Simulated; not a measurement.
# Neighbours in MgB₂, shell by shell

MgB₂ in the hexagonal space group P6/mmm, with a = 3.073 Å and c = 3.531 Å. The picture shows the structure after relaxing cell and atoms with PBE.

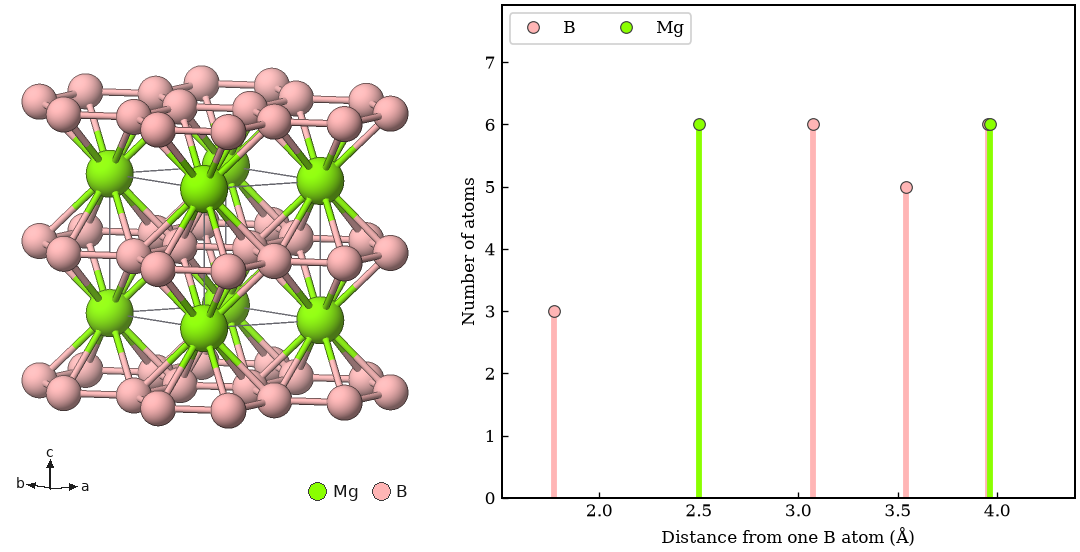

Counting outward from one B, the atoms come in shells: 3 B at 1.77 Å, 6 Mg at 2.50 Å, 6 B at 3.07 Å and 5 B at 3.54 Å. A pair distribution function has its peaks at these distances, each broadened by the atoms' motion. The nearest atoms are B themselves.

| distance (Å) | element | atoms |
| --- | --- | --- |
| 1.774 | B | 3 |
| 2.503 | Mg | 6 |
| 3.073 | B | 6 |
| 3.542 | B | 5 |
| 3.952 | B | 6 |
| 3.964 | Mg | 6 |

The run (cell relaxation, PBE, MgB2, 3 atoms, k-mesh 15×15×12, cutoff 420 eV) took 8.5 s on 4 threads of Arm Neoverse V1, shared host.
